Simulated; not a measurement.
# InGaN2: symmetry broken, then relaxed, part 3 of 4

Aim: for InGaN2, relax the cell and break the symmetry and see whether a relaxation comes back.

DFT r2SCAN, scalar-relativistic, plane waves, PAW. The steps go on from the part before.

## 4. The undisturbed cell

The input, input.yaml:

```yaml
crystal:
  lattice:
    - [3.3593733127, 0.0, 0.0]
    - [-1.6796866563, 2.9093026296, 0.0]
    - [0.0, 0.0, 5.5048904137]
  atoms:
    - { symbol: In, position: [0.0, 0.0, 0.9976350867] }
    - { symbol: Ga, position: [0.6666666667, 0.3333333333, 0.4954855885] }
    - { symbol: "N", position: [0.6666666667, 0.3333333333, 0.1461883368] }
    - { symbol: "N", position: [0.0, 0.0, 0.602289988] }
basis:
  ecutwfc: 500
kpoints:
  mp_grid: { grid: [12, 12, 6] }
hamiltonian:
  xc: r2scan
scf:
  occupations: { method: gaussian, width: 0.05 }
output:
  forces: true
  stress: true
  eigenvalues: true
  write_density: true
  write_potential: true
  elf: true
  volumetric_format: npy
```

Launch:

```
> dft run input.yaml --threads 2 --pin off --max-ram 5120MiB --backend cpu --events-out ev --progress --plain --runs-dir out
```

Log:

```text
Warning: RAYON_NUM_THREADS=2 ignored (pool sized by the plan → 2); use --threads N
Engine: dft, aarch64-unknown-linux-gnu
Pseudopotentials: kind: paw
Pseudopotential: In, paw, valence charge 13, recommended cutoff 500 eV (meta_gga), In.paw
Pseudopotential: Ga, paw, valence charge 13, recommended cutoff 500 eV (meta_gga), Ga.paw
Pseudopotential: N, paw, valence charge 5, recommended cutoff 500 eV (meta_gga), N.paw
Functional definition: r2SCAN
  parameter k0 = 0.174
  parameter k1 = 0.065
  parameter a1 = 4.9479
  exchange = r2scan_x(k0 = k0, k1 = k1, a1 = a1)
  correlation = r2scan_c
Crystal: 4 atoms, lattice volume = 53.802 Å³
Basis set: ecut = 500 eV, 1365 PW (Γ), exchange–correlation on 100×100×180 points (64 copies of the dense FFT grid, shifted against one another)
Bands: 22, of which v1, the nominal top of the filled ones, is band 18 counted from 1 (17 counted from 0)
Symmetry: 6 space group operations
Space group: P3m1 (ITA 156), of the structure as read, at distance tolerance 3.8e-5 Å
k-points: 100 of 864 (time reversal used)
Non-local potential: In, projectors of the file, l = 0: 2, l = 1: 2, l = 2: 2, l = 3: 2
Non-local potential: Ga, projectors of the file, l = 0: 2, l = 1: 2, l = 2: 3, l = 3: 1
Non-local potential: N, projectors of the file, l = 0: 2, l = 1: 2, l = 2: 1
PAW form: soft (Blöchl's): semilocal exchange-correlation on the pseudo side does not see the compensation charge
PAW frozen core: In, regenerated for the run's functional (the file was generated under x = pbe(κ = 0.804, μ = 0.2195149727645171), c = pbe(β = 0.06672455060314922))
PAW frozen core: Ga, regenerated for the run's functional (the file was generated under x = pbe(κ = 0.804, μ = 0.2195149727645171), c = pbe(β = 0.06672455060314922))
PAW frozen core: N, regenerated for the run's functional (the file was generated under x = pbe(κ = 0.804, μ = 0.2195149727645171), c = pbe(β = 0.06672455060314922))
PAW one-centre angular grid: In, 590 points (default); XC on 289 of its mesh's 2783 points in the sphere
PAW one-centre angular grid: Ga, 590 points (default); XC on 160 Gauss nodes
PAW one-centre angular grid: N, 302 points (default); XC on 160 Gauss nodes
Initial density: superposition of atomic densities (neutral atoms: chi_scale 0, normalization atom), corrected by the library's trained network
Initial wavefunctions: pseudopotential atomic-orbital guess
Functional: x = r2scan, c = r2scan; τ floored in thin density (d = 2e-4 eV/Å³)
SCF iter   1: F=—  HF=-10172.830245 eV  |F-HF|=—  |Δ(HF+E_count)|=         —  Δρ=1.08e-2  dr2=2.90e-2  dr2_τ=1.63e-1  ethr=1.77e-3  ⟨swp⟩=5.9  Hψ=9794  notcnv=0
preconditioner: auto → Resta (q_TF=auto, 2.552 Å⁻¹)  ε∞=4.4  [insulator: Δε(μ)=0.671 eV  Ē_g=16.533 eV  σ=0.050 eV  W_gap=1.00  n_scr=22 (ndim 8)  ℏωp=30.4 eV  f_vac=0.010  D(μ)=0.00/eV (n_scr^D=0)  ε∞_Penn≈4.4]
SCF iter   2: F=—  HF=-10172.883167 eV  |F-HF|=—  |Δ(HF+E_count)|=   5.29e-2  Δρ=5.34e-3  dr2=9.74e-3  dr2_τ=3.69e-4  ethr=8.05e-5  ⟨swp⟩=2.1  Hψ=5208  notcnv=0
SCF iter   3: F=—  HF=-10172.882520 eV  |F-HF|=—  |Δ(HF+E_count)|=   6.47e-4  Δρ=2.88e-3  dr2=1.99e-3  dr2_τ=1.19e-4  ethr=2.70e-5  ⟨swp⟩=2.6  Hψ=3948  notcnv=0
SCF iter   4: F=—  HF=-10172.882590 eV  |F-HF|=—  |Δ(HF+E_count)|=   7.00e-5  Δρ=3.10e-4  dr2=4.06e-5  dr2_τ=7.98e-6  ethr=5.52e-6  ⟨swp⟩=2.0  Hψ=4000  notcnv=0
SCF iter   5: F=—  HF=-10172.882616 eV  |F-HF|=—  |Δ(HF+E_count)|=   2.53e-5  Δρ=1.05e-4  dr2=3.97e-6  dr2_τ=3.26e-7  ethr=1.13e-7  ⟨swp⟩=2.0  Hψ=2943  notcnv=0
SCF iter   6: F=—  HF=-10172.882619 eV  |F-HF|=—  |Δ(HF+E_count)|=   3.63e-6  Δρ=3.61e-5  dr2=7.41e-7  dr2_τ=8.93e-8  ethr=1.10e-8  ⟨swp⟩=2.0  Hψ=3923  notcnv=0
SCF iter   7: F=-10172.882619 eV  HF=-10172.882619 eV  |F-HF|=3.90e-9  |Δ(HF+E_count)|=   1.65e-7  Δρ=1.07e-5  dr2=5.26e-8  dr2_τ=5.96e-9  ethr=2.78e-10  ⟨swp⟩=7.0  Hψ=15889  notcnv=0
SCF 1 converged in 7 iterations: F = -10172.882619 eV  dr2 = 5.26e-8
SCF converged after 7 iterations
Free energy (F): -10172.882619 eV
Harris-Foulkes:  -10172.882619 eV  (|F-HF|=3.90e-9)
Internal energy: -10172.882619 eV  (E = F + TS)
E sigma→0 (E₀):  -10172.882619 eV
Fermi energy:    9.826463 eV
--- Per-component energies (eV) ---
  E_band       = -29.071490
  E_kinetic    = 620.588794
  E_local      = -3262.623087  (includes V_loc(G=0)·N_el)
  E_nonlocal   = 892.033767
  E_hartree    = 1412.239011
  E_xc         = -380.756463
  E_vxc        = -332.543097  (∫ρ·V_xc dr)
  E_paw        = -6454.494702  (= ΣΔE_a)
  E_vpaw       = -790.852588  (= ΣTr[D̂ρ^β])
  E_aug_tail   = -0.000001  (compensation charges beyond the density's cutoff)
  E_vtau       = 19.845368  (kinetic-family band-sum trace: ∫τ·v_τ [+ j·A + Jᵃ·Aᵃ] dr)
  E_ewald      = -3000.123284
  E_core_change = 0.253347  (= ΣΔE_core)
  E_smearing   = -0.000000  (= −TS)
  E_closure    = -0.000000  (closes the sum)
  Σ components = -10172.882619   (vs F -10172.882619, Δ=0.00e0)
--- Forces (eV/Å), atoms counted from 1 ---
  atom   1  In     0.00000000     0.00000000    -0.00231089
  atom   2  Ga    -0.00000000    -0.00000000    -0.00140030
  atom   3  N      0.00000000     0.00000000     0.00169463
  atom   4  N      0.00000000     0.00000000     0.00203757
  max |Σ_I F_I| component: 2.10e-5 eV/Å
--- Stress (GPa, compression-positive) ---
       -0.002910       0.000000       0.000000
        0.000000      -0.002910       0.000000
       -0.000000       0.000000      -0.015535
  P = ⅓ Tr σ = -0.0071 GPa (-0.071 kbar)
--- Band table (eV; the first three rows and the last of 100) ---
  k-point 0: bands = ["-6.6493", "-6.2571", "-4.6414", "-4.6414", "-4.6151", "-4.4834", "-4.4834", "-4.3642", "-4.3642", "-3.9676", "-3.9676", "-2.7752", "2.8215", "8.2512", "8.2512", "9.1787", "9.4909", "9.4909", "10.1594", "13.2971", "17.6159", "19.2233"]
  k-point 1: bands = ["-6.6131", "-6.2474", "-4.6412", "-4.6412", "-4.5718", "-4.4895", "-4.4895", "-4.3574", "-4.3574", "-3.9687", "-3.9687", "-3.0161", "3.2357", "8.2902", "8.3016", "8.3016", "9.4351", "9.4351", "10.9658", "13.2939", "17.4121", "19.2255"]
  k-point 2: bands = ["-6.5398", "-6.2247", "-4.6407", "-4.6407", "-4.5010", "-4.5010", "-4.4183", "-4.3448", "-4.3448", "-3.9713", "-3.9713", "-3.5306", "4.2585", "6.9903", "8.4212", "8.4212", "9.3047", "9.3047", "11.9597", "13.2390", "16.9477", "19.0990"]
  k-point 99: bands = ["-6.4446", "-5.9770", "-4.5504", "-4.5426", "-4.5121", "-4.4551", "-4.2506", "-4.1459", "-4.0694", "-4.0321", "-2.7700", "-1.9251", "3.3662", "4.1234", "5.3617", "5.9460", "7.6396", "8.2112", "15.3845", "15.4556", "15.8190", "17.1549"]
```

Wall time 16 s (2 threads of Arm Neoverse V2, shared host); peak memory 0.56 GiB.

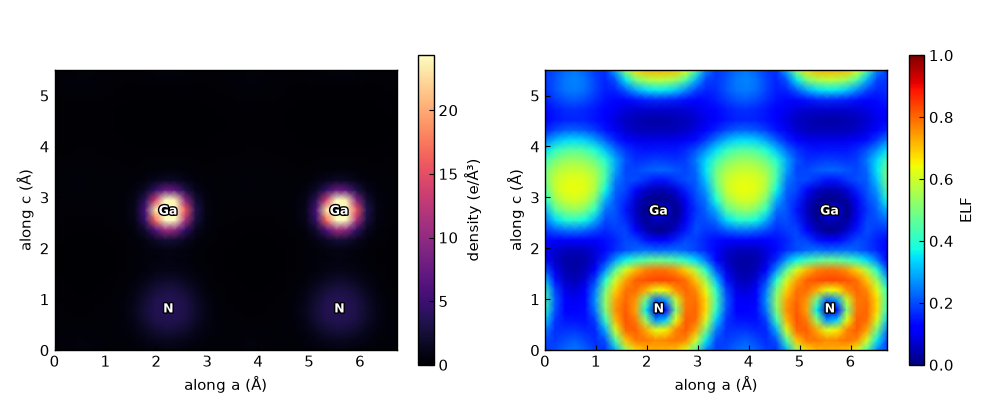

Density (left) and ELF (right) in a lattice plane of the grid's cell (edges 3.36 and 5.50 Å, at 0.333 of the third edge), which holds Ga and N. Only atoms in the plane are labelled; the density scale stops at 24.32 e/Å³. Both are smooth fields of the valence electrons: close to the nuclei they are not physical.

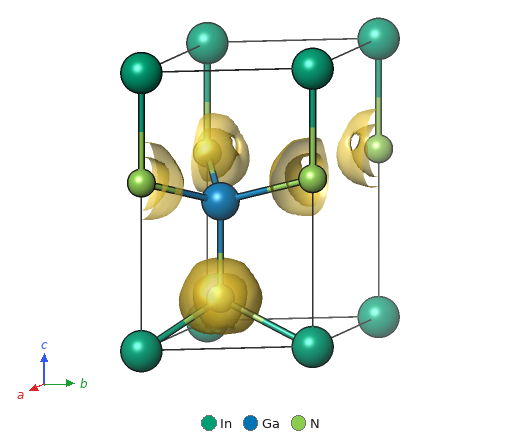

Surface of ELF = 0.78, drawn in one cell.

The highest ELF values outside the cores: 0.85 on the N–Ga line, 0.7 Å from N; 0.84 in the shell around N, 0.6 Å from N.

Reference values: F = -10172.8826 eV; pressure -0.01 GPa; largest force 0.002 eV/Å; gap on the mesh 0.67 eV.

## 5. The disturbance

All atoms moved at random, sigma 0.05 Å a component, cell strained at random, sigma 0.06. Displacements in the unstrained cell, with the mean shift removed:

| atom | ux (Å) | uy (Å) | uz (Å) |
| --- | --- | --- | --- |
| In1 | -0.019 | -0.017 | 0.033 |
| Ga2 | -0.002 | -0.012 | 0.021 |
| N3 | 0.043 | 0.052 | -0.081 |
| N4 | -0.021 | -0.023 | 0.026 |

Strain (xx, yy, zz, yz, xz, xy; engineering shear): (0.0005, -0.0560, 0.0457, -0.0306, -0.0115, -0.1091).

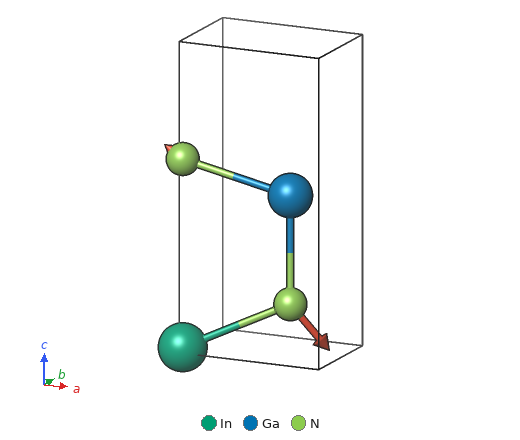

The displacements as arrows, enlarged. Each atom of the cell is drawn once.

## 6. Single point of the disturbed structure

The input, input.yaml:

```yaml
crystal:
  lattice:
    - [3.3611900493, -0.1832053188, -0.0193090313]
    - [-1.8392554848, 2.8379964116, -0.0349278619]
    - [-0.0316410508, -0.0843573646, 5.7563995836]
  atoms:
    - { symbol: In, position: [-0.0085941366, -0.0058380247, 1.0036648026] }
    - { symbol: Ga, position: [0.6640066107, 0.3293736778, 0.499377711] }
    - { symbol: "N", position: [0.6883046457, 0.3511471209, 0.1315532596] }
    - { symbol: "N", position: [-0.0103837865, -0.0080161074, 0.6070032268] }
basis:
  ecutwfc: 500
kpoints:
  mp_grid: { grid: [12, 12, 6] }
hamiltonian:
  xc: r2scan
scf:
  occupations: { method: gaussian, width: 0.05 }
output:
  forces: true
  stress: true
  eigenvalues: true
```

Launch:

```
> dft run input.yaml --threads 2 --pin off --max-ram 5120MiB --backend cpu --events-out ev --progress --plain --runs-dir out
```

Log, shortened:

```text
Warning: RAYON_NUM_THREADS=2 ignored (pool sized by the plan → 2); use --threads N
[...]
Pseudopotentials: kind: paw
Pseudopotential: In, paw, valence charge 13, recommended cutoff 500 eV (meta_gga), In.paw
Pseudopotential: Ga, paw, valence charge 13, recommended cutoff 500 eV (meta_gga), Ga.paw
Pseudopotential: N, paw, valence charge 5, recommended cutoff 500 eV (meta_gga), N.paw
Functional definition: r2SCAN
[...]
Crystal: 4 atoms, lattice volume = 52.956 Å³
[...]
  atom   1  In    -1.18800382     1.93262808    -1.82828396
  atom   2  Ga     0.23487931    -0.47014332    -0.80759916
  atom   3  N      1.19569497    -2.13286214     2.63934168
  atom   4  N     -0.24259633     0.67040444    -0.00337696
[...]
--- Stress (GPa, compression-positive) ---
        5.267857      12.259264       2.684767
       12.259262      29.447465      -1.617680
        2.684768      -1.617679     -11.669641
  P = ⅓ Tr σ = 7.6819 GPa (76.819 kbar)
--- Band table (eV; the first three rows and the last of 436) ---
[... band rows left out ...]
[...]
```

Wall time 46 s (2 threads of Arm Neoverse V2, shared host); peak memory 0.94 GiB.

(Continued in part 4 of 4.)
